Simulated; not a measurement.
# Cs2S (Pnma): the host for defect calculations, part 3 of 3

Aim: the runs on the perfect crystal Cs2S (Pnma) that a defect calculation needs first.

Plane-wave PAW DFT, LDA; single point of the host's primitive cell on a dense mesh (the session's first sound run).

So far: Starting point; Primitive cell on a dense mesh; Self-consistent run; Defect free supercell relaxed from its symmetric sites.

## 5. Defect free supercell relaxed from displaced atoms

This step: plane-wave PAW DFT, LDA; relaxation of the defect-free supercell from random displacements, a test of the host's stability.

Input file pristine.rattled/input.yaml:

```yaml
crystal:
  lattice:
    - [16.4856420288, 0.0, 0.0]
    - [0.0, 15.5588666121, 0.0]
    - [0.0, 0.0, 20.2160649922]
  atoms:
    - { symbol: Cs, position: [0.2352738724, 0.25, 0.162412679] }
    - { symbol: Cs, position: [0.2647261276, 0.0833333333, 0.337587321] }
    - { symbol: Cs, position: [0.4852738724, 0.25, 0.087587321] }
    - { symbol: Cs, position: [0.0147261276, 0.0833333333, 0.412412679] }
    - { symbol: Cs, position: [0.176807722, 0.25, 0.4638394548] }
    - { symbol: Cs, position: [0.323192278, 0.0833333333, 0.0361605452] }
    - { symbol: Cs, position: [0.426807722, 0.25, 0.2861605452] }
    - { symbol: Cs, position: [0.073192278, 0.0833333333, 0.2138394548] }
    - { symbol: S, position: [0.1289446457, 0.25, 0.3061960218] }
    - { symbol: S, position: [0.3710553543, 0.0833333333, 0.1938039782] }
    - { symbol: S, position: [0.3789446457, 0.25, 0.4438039782] }
    - { symbol: S, position: [0.1210553543, 0.0833333333, 0.0561960218] }
    - { symbol: Cs, position: [0.2352738724, 0.25, 0.662412679] }
    - { symbol: Cs, position: [0.2647261276, 0.0833333333, 0.837587321] }
    - { symbol: Cs, position: [0.4852738724, 0.25, 0.587587321] }
    - { symbol: Cs, position: [0.0147261276, 0.0833333333, 0.912412679] }
    - { symbol: Cs, position: [0.176807722, 0.25, 0.9638394548] }
    - { symbol: Cs, position: [0.323192278, 0.0833333333, 0.5361605452] }
    - { symbol: Cs, position: [0.426807722, 0.25, 0.7861605452] }
    - { symbol: Cs, position: [0.073192278, 0.0833333333, 0.7138394548] }
    - { symbol: S, position: [0.1289446457, 0.25, 0.8061960218] }
    - { symbol: S, position: [0.3710553543, 0.0833333333, 0.6938039782] }
    - { symbol: S, position: [0.3789446457, 0.25, 0.9438039782] }
    - { symbol: S, position: [0.1210553543, 0.0833333333, 0.5561960218] }
    - { symbol: Cs, position: [0.2352738724, 0.5833333333, 0.162412679] }
    - { symbol: Cs, position: [0.2647261276, 0.4166666667, 0.337587321] }
    - { symbol: Cs, position: [0.4852738724, 0.5833333333, 0.087587321] }
    - { symbol: Cs, position: [0.0147261276, 0.4166666667, 0.412412679] }
    - { symbol: Cs, position: [0.176807722, 0.5833333333, 0.4638394548] }
    - { symbol: Cs, position: [0.323192278, 0.4166666667, 0.0361605452] }
[... 108 atom lines left out ...]
    - { symbol: Cs, position: [0.926807722, 0.9166666667, 0.7861605452] }
    - { symbol: Cs, position: [0.573192278, 0.75, 0.7138394548] }
    - { symbol: S, position: [0.6289446457, 0.9166666667, 0.8061960218] }
    - { symbol: S, position: [0.8710553543, 0.75, 0.6938039782] }
    - { symbol: S, position: [0.8789446457, 0.9166666667, 0.9438039782] }
    - { symbol: S, position: [0.6210553543, 0.75, 0.5561960218] }
basis:
  ecutwfc: 420
  xc_grid: 2
hamiltonian:
  xc: lda
kpoints:
  mp_grid: { grid: [1, 1, 1] }
scf:
  occupations: { method: fermi_dirac, width: 0.01 }
  max_iter: 80
output:
  forces: true
relax:
  f_tol: 0.01
  max_steps: 120
  random_displacement: { amplitude: 0.08, seed: 57 }
checkpoint:
  write: "../pristine.rattled.run"
  compress: false
  write_wavefunctions: false
  write_every: 100000
```

Run with:

```bash
$ dft run input.yaml --threads 4 --pin off --max-ram 15073MiB --backend cpu --events-out ev --progress --plain --runs-dir out
```

Numbers of over 12 decimals in the logs are rounded to 6 here.

Output:

```text
[...]
Crystal: 144 atoms, lattice volume = 5185.378 Å³
Basis set: ecut = 420 eV, 101271 PW (Γ), exchange–correlation on 240×216×288 points (8 copies of the dense FFT grid, shifted against one another)
Bands: 720, of which v1, the nominal top of the filled ones, is band 576 counted from 1 (575 counted from 0)
Symmetry: 1 space group operations
k-points: 1
[...]
SCF iter   1: F=—  HF=-570367.050848 eV  |F-HF|=—  |Δ(HF+E_count)|=         —  Δρ=4.78e-3  dr2=1.98e0  ethr=1.77e-3  ⟨swp⟩=11.0  Hψ=4024  notcnv=0  defer=111
[...]
SCF iter   7: F=-570366.543693 eV  HF=-570366.543693 eV  |F-HF|=1.92e-7  |Δ(HF+E_count)|=   8.89e-7  Δρ=2.48e-6  dr2=5.59e-7  ethr=2.17e-10  ⟨swp⟩=4.0  Hψ=2355  notcnv=0
SCF 1 converged in 7 iterations: F = -570366.543693 eV  dr2 = 5.59e-7
[...]
relax step   1: F+E_penalty+E_count = -570366.54369282 eV  Δ(F+E_penalty+E_count) = +0.000e0 eV  max|allowed force component| = 3.420e-1 eV/Å  Δτ_max = 0.0000 Å  (7 SCF iters, dr2 threshold 2.50e-6 eV, accepted)
[... the SCF cycles and remarks between the steps are left out from here to the last step ...]
relax step   2: F+E_penalty+E_count = -570367.40368213 eV  Δ(F+E_penalty+E_count) = -8.600e-1 eV  max|allowed force component| = 1.093e-1 eV/Å  Δτ_max = 0.1008 Å  (6 SCF iters, dr2 threshold 7.31e-6 eV, accepted)
relax step   3: F+E_penalty+E_count = -570367.53873962 eV  Δ(F+E_penalty+E_count) = -1.351e-1 eV  max|allowed force component| = 8.751e-3 eV/Å  Δτ_max = 0.0638 Å  (6 SCF iters, dr2 threshold 7.46e-7 eV, accepted)
[...]
SCF iter   3: F=-570367.538740 eV  HF=-570367.538740 eV  |F-HF|=2.33e-9  |Δ(HF+E_count)|=   5.58e-8  Δρ=3.38e-7  dr2=1.25e-8  ethr=8.68e-12  ⟨swp⟩=3.0  Hψ=1873  notcnv=0
SCF 4 converged in 3 iterations: F = -570367.538740 eV  dr2 = 1.25e-8
relax step   4: F+E_penalty+E_count = -570367.53873971 eV  Δ(F+E_penalty+E_count) = -8.801e-8 eV  max|allowed force component| = 8.754e-3 eV/Å  Δτ_max = 0.0000 Å  (3 SCF iters, accepted)
SCF converged after 3 iterations
Free energy (F): -570367.538740 eV
[...]
Internal energy: -570367.538740 eV  (E = F + TS)
E sigma→0 (E₀):  -570367.538740 eV
Fermi energy:    6.863358 eV
[...]
--- Forces (eV/Å), atoms counted from 1 ---
  atom   1  Cs    -0.00118545    -0.00034396     0.00009486
  atom   2  Cs    -0.00319167    -0.00536568    -0.00010326
  atom   3  Cs     0.00067520     0.00075541     0.00074911
  atom   4  Cs    -0.00092856    -0.00508937    -0.00047025
  atom   5  Cs     0.00090481    -0.00093929    -0.00759325
  atom   6  Cs    -0.00081304    -0.00258820     0.00007695
  atom   7  Cs    -0.00237903     0.00137254    -0.00521741
  atom   8  Cs    -0.00065293     0.00018957    -0.00091753
  atom   9  S     -0.00080254    -0.00127560     0.00371909
  atom  10  S     -0.00306781     0.00378871    -0.00792264
  atom  11  S     -0.00166491    -0.00020997     0.00514517
  atom  12  S      0.00187342     0.00141468    -0.00226906
  atom  13  Cs    -0.00098951    -0.00296229    -0.00584246
  atom  14  Cs    -0.00226029     0.00437474    -0.00020297
  atom  15  Cs     0.00293127     0.00075521    -0.00348336
  atom  16  Cs     0.00281737    -0.00268885    -0.00218931
  atom  17  Cs    -0.00150516    -0.00284050     0.00177068
  atom  18  Cs    -0.00302796     0.00032519    -0.00399663
  atom  19  Cs     0.00453904    -0.00042586     0.00090527
  atom  20  Cs    -0.00077713     0.00120104    -0.00176103
  atom  21  S      0.00386625    -0.00083545    -0.00058342
  atom  22  S      0.00153228    -0.00000413    -0.00406883
  atom  23  S     -0.00166674     0.00241875    -0.00513986
  atom  24  S     -0.00235776     0.00468032     0.00746099
  atom  25  Cs     0.00080283     0.00244077    -0.00056842
  atom  26  Cs    -0.00336966     0.00069360    -0.00447482
  atom  27  Cs     0.00056137     0.00552064     0.00774712
  atom  28  Cs    -0.00018618     0.00401101    -0.00386268
  atom  29  Cs     0.00300282    -0.00078130     0.00120748
  atom  30  Cs    -0.00510419    -0.00027017     0.00385462
  atom  31  Cs     0.00196342    -0.00008357     0.00162878
  atom  32  Cs     0.00067161     0.00156440     0.00143239
  atom  33  S      0.00114489    -0.00110117     0.00738938
  atom  34  S     -0.00080802     0.00038107    -0.00560348
  atom  35  S     -0.00150579     0.00611342     0.00396156
  atom  36  S      0.00240711    -0.00187499     0.00001191
  atom  37  Cs     0.00384154    -0.00401330     0.00085731
  atom  38  Cs    -0.00190315    -0.00007405     0.00444542
  atom  39  Cs    -0.00080339    -0.00468051     0.00306609
  atom  40  Cs     0.00103809     0.00054686    -0.00299232
[...]
atom 133  Cs     0.00039985    -0.00302833    -0.00610140
  atom 134  Cs    -0.00202649     0.00259608     0.00200261
  atom 135  Cs     0.00048780    -0.00116876    -0.00114612
  atom 136  Cs    -0.00007406    -0.00503715     0.00016587
  atom 137  Cs    -0.00165862    -0.00031701     0.00207737
  atom 138  Cs    -0.00019581    -0.00022044     0.00066797
  atom 139  Cs    -0.00115558     0.00248449    -0.00145091
  atom 140  Cs    -0.00563296    -0.00004312     0.00029802
  atom 141  S      0.00261663    -0.00200337    -0.00040333
  atom 142  S      0.00258725     0.00016257    -0.00205153
  atom 143  S      0.00157089    -0.00148989    -0.00168545
  atom 144  S      0.00527618     0.00136528     0.00570620
  max |Σ_I F_I| component: 5.63e-6 eV/Å
--- Relaxed structure (4 steps of the walk, 4 accepted, 0 SCFs on fresh bases) ---
  F+E_penalty+E_count = -570367.53873971 eV   max|allowed force component| = 8.754e-3 eV/Å
  atoms:
    - { symbol: Cs, position: [0.235458, 0.249930, 0.162962] }
    - { symbol: Cs, position: [0.264505, 0.083358, 0.337826] }
    - { symbol: Cs, position: [0.485342, 0.249740, 0.087850] }
    - { symbol: Cs, position: [0.014647, 0.083430, 0.412365] }
    - { symbol: Cs, position: [0.177051, 0.249697, 0.464342] }
    - { symbol: Cs, position: [0.322742, 0.083435, 0.036560] }
    - { symbol: Cs, position: [0.427215, 0.249633, 0.286545] }
    - { symbol: Cs, position: [0.072825, 0.083315, 0.214012] }
    - { symbol: S, position: [0.128729, 0.249897, 0.306543] }
    - { symbol: S, position: [0.371063, 0.082954, 0.194300] }
    - { symbol: S, position: [0.379039, 0.249638, 0.444171] }
    - { symbol: S, position: [0.120666, 0.083414, 0.056334] }
    - { symbol: Cs, position: [0.235340, 0.250162, 0.663085] }
    - { symbol: Cs, position: [0.264450, 0.082684, 0.837968] }
    - { symbol: Cs, position: [0.485100, 0.249651, 0.587942] }
    - { symbol: Cs, position: [0.014448, 0.083754, 0.912717] }
    - { symbol: Cs, position: [0.177094, 0.250195, 0.964077] }
    - { symbol: Cs, position: [0.322937, 0.082854, 0.536601] }
    - { symbol: Cs, position: [0.426384, 0.249836, 0.786459] }
    - { symbol: Cs, position: [0.073561, 0.083125, 0.713959] }
    - { symbol: S, position: [0.128814, 0.250044, 0.806512] }
    - { symbol: S, position: [0.370249, 0.083151, 0.694315] }
    - { symbol: S, position: [0.379089, 0.249829, 0.944224] }
    - { symbol: S, position: [0.120910, 0.082701, 0.556051] }
    - { symbol: Cs, position: [0.235287, 0.582761, 0.162607] }
    - { symbol: Cs, position: [0.264759, 0.416391, 0.337923] }
    - { symbol: Cs, position: [0.485356, 0.583171, 0.087184] }
    - { symbol: Cs, position: [0.014477, 0.415925, 0.412682] }
    - { symbol: Cs, position: [0.176686, 0.582919, 0.463790] }
    - { symbol: Cs, position: [0.323397, 0.416685, 0.036253] }
    - { symbol: Cs, position: [0.426964, 0.582970, 0.286047] }
    - { symbol: Cs, position: [0.072775, 0.416412, 0.214024] }
    - { symbol: S, position: [0.128751, 0.583013, 0.306121] }
    - { symbol: S, position: [0.370983, 0.416166, 0.194107] }
    - { symbol: S, position: [0.378899, 0.582566, 0.443658] }
    - { symbol: S, position: [0.121158, 0.416885, 0.056428] }
    - { symbol: Cs, position: [0.235072, 0.583643, 0.662773] }
    - { symbol: Cs, position: [0.264448, 0.417088, 0.837637] }
    - { symbol: Cs, position: [0.485445, 0.583334, 0.587406] }
    - { symbol: Cs, position: [0.014525, 0.416840, 0.912874] }
    - { symbol: Cs, position: [0.177019, 0.583435, 0.964098] }
    - { symbol: Cs, position: [0.323099, 0.416474, 0.536644] }
    - { symbol: Cs, position: [0.427495, 0.583396, 0.786209] }
    - { symbol: Cs, position: [0.073049, 0.416689, 0.714078] }
    - { symbol: S, position: [0.128431, 0.583469, 0.806503] }
    - { symbol: S, position: [0.370917, 0.416718, 0.694319] }
    - { symbol: S, position: [0.379010, 0.583571, 0.943811] }
    - { symbol: S, position: [0.120995, 0.416367, 0.556312] }
    - { symbol: Cs, position: [0.235272, 0.916430, 0.162763] }
    - { symbol: Cs, position: [0.264480, 0.749540, 0.337573] }
    - { symbol: Cs, position: [0.485395, 0.917281, 0.087403] }
    - { symbol: Cs, position: [0.014110, 0.749490, 0.412711] }
    - { symbol: Cs, position: [0.176529, 0.915962, 0.463862] }
    - { symbol: Cs, position: [0.323102, 0.750270, 0.036194] }
    - { symbol: Cs, position: [0.426726, 0.916224, 0.286491] }
    - { symbol: Cs, position: [0.073103, 0.749718, 0.213918] }
    - { symbol: S, position: [0.128752, 0.916515, 0.306161] }
    - { symbol: S, position: [0.370552, 0.749716, 0.194021] }
    - { symbol: S, position: [0.378749, 0.916140, 0.444200] }
    - { symbol: S, position: [0.120945, 0.750165, 0.056215] }
[...]
- { symbol: S, position: [0.128976, 0.916110, 0.806023] }
    - { symbol: S, position: [0.371561, 0.749795, 0.693742] }
    - { symbol: S, position: [0.378862, 0.917206, 0.943864] }
    - { symbol: S, position: [0.120857, 0.749346, 0.556443] }
[...]
- { symbol: S, position: [0.629066, 0.249817, 0.306168] }
    - { symbol: S, position: [0.870716, 0.083289, 0.194045] }
    - { symbol: S, position: [0.878802, 0.249691, 0.443823] }
    - { symbol: S, position: [0.621208, 0.083524, 0.056493] }
[...]
- { symbol: S, position: [0.628744, 0.249408, 0.806245] }
    - { symbol: S, position: [0.871457, 0.083257, 0.693553] }
    - { symbol: S, position: [0.879010, 0.250191, 0.943922] }
    - { symbol: S, position: [0.620771, 0.083062, 0.556486] }
[...]
- { symbol: S, position: [0.629056, 0.583371, 0.305847] }
    - { symbol: S, position: [0.870716, 0.416594, 0.193641] }
    - { symbol: S, position: [0.878650, 0.582942, 0.443691] }
    - { symbol: S, position: [0.620508, 0.416519, 0.056108] }
[...]
- { symbol: S, position: [0.629333, 0.582903, 0.806091] }
    - { symbol: S, position: [0.870960, 0.416486, 0.693774] }
    - { symbol: S, position: [0.878530, 0.583315, 0.943772] }
    - { symbol: S, position: [0.620767, 0.416313, 0.556262] }
[...]
- { symbol: Cs, position: [0.676711, 0.916433, 0.464084] }
    - { symbol: Cs, position: [0.822762, 0.750058, 0.035823] }
    - { symbol: Cs, position: [0.926799, 0.916491, 0.286109] }
    - { symbol: Cs, position: [0.572563, 0.749886, 0.213679] }
    - { symbol: S, position: [0.628856, 0.916118, 0.306291] }
    - { symbol: S, position: [0.871060, 0.749852, 0.193545] }
    - { symbol: S, position: [0.878800, 0.916375, 0.443747] }
    - { symbol: S, position: [0.620790, 0.750242, 0.056137] }
    - { symbol: Cs, position: [0.735333, 0.917118, 0.662823] }
    - { symbol: Cs, position: [0.764541, 0.749777, 0.837659] }
    - { symbol: Cs, position: [0.985189, 0.916541, 0.587492] }
    - { symbol: Cs, position: [0.514465, 0.750736, 0.912567] }
    - { symbol: Cs, position: [0.677115, 0.916978, 0.963969] }
    - { symbol: Cs, position: [0.822692, 0.749715, 0.536159] }
    - { symbol: Cs, position: [0.927133, 0.916512, 0.786173] }
    - { symbol: Cs, position: [0.573837, 0.749771, 0.713874] }
    - { symbol: S, position: [0.628837, 0.916640, 0.806397] }
    - { symbol: S, position: [0.870253, 0.749972, 0.693938] }
    - { symbol: S, position: [0.879020, 0.916848, 0.943766] }
    - { symbol: S, position: [0.620615, 0.749564, 0.555904] }
```

Elapsed: 4.8 min, on 4 threads of Arm Neoverse V2, shared host; peak memory 7.2 GiB; 19 min of CPU time.

Relaxation path:

```csv
step,energy less that of the first step (eV),largest force component (eV/Å)
1,0.0000,0.3420
2,-0.8600,0.1093
3,-0.9950,0.0088
4,-0.9950,0.0088
```

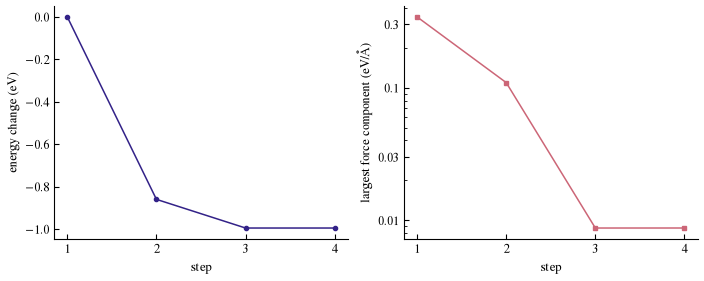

Energy and largest force along the relaxation.

The atoms that moved most (Å, from the sites as typed, ahead of the random displacement, the mean shift of all atoms taken out):

```
 atom      dx      dy      dz  length
 Cs92  -0.015  -0.003   0.004   0.015
 Cs68  -0.015  -0.003  -0.001   0.015
Cs136  -0.002   0.014   0.001   0.015
 Cs76  -0.007  -0.005   0.011   0.014
 Cs51   0.004   0.012  -0.006   0.014
  S22  -0.011   0.000   0.008   0.014
 Cs43   0.013   0.004  -0.001   0.014
 Cs13   0.003   0.005   0.012   0.013
```

The relaxation ends 6.9 meV an atom lower than the displaced start, with a largest force component of 0.0088 eV/Å.

## 6. What came out

```
supercell relaxed in its symmetry less the displaced and relaxed one : -0.001 eV
energy an atom at the zone centre alone less that on the dense mesh  : 0.001 eV
```

In words: Step 5: The energy fell by 0.995 eV from the randomly displaced start; against the sites as typed, Cs92 ends farthest off, by 0.02 Å, once the mean shift is taken out. The displaced cell ends within 0.01 eV of the symmetric one relaxed in its symmetry, so no lower structure shows in this supercell. All at zero temperature.

[Logs are printed without paths, hosts, clocks, repeated set-up lines and the standing remarks that a program may print on its own settings, such as how far it seeks lower states.]

[Hosts, paths, dates, database ids (printed as entryN), source tags and the programs' standing remarks are cut or masked in the printed files.]

[Runs of the host that timed out are not shown.]

[For some hosts the program warned that the k-mesh of the response run may be too coarse for force constants and the static dielectric constant; such warnings are not always shown.]

[The program warned that the k-mesh of a response run behind this text may be too coarse: force constants, and the static dielectric constant and all else formed from them, are not shown converged.]
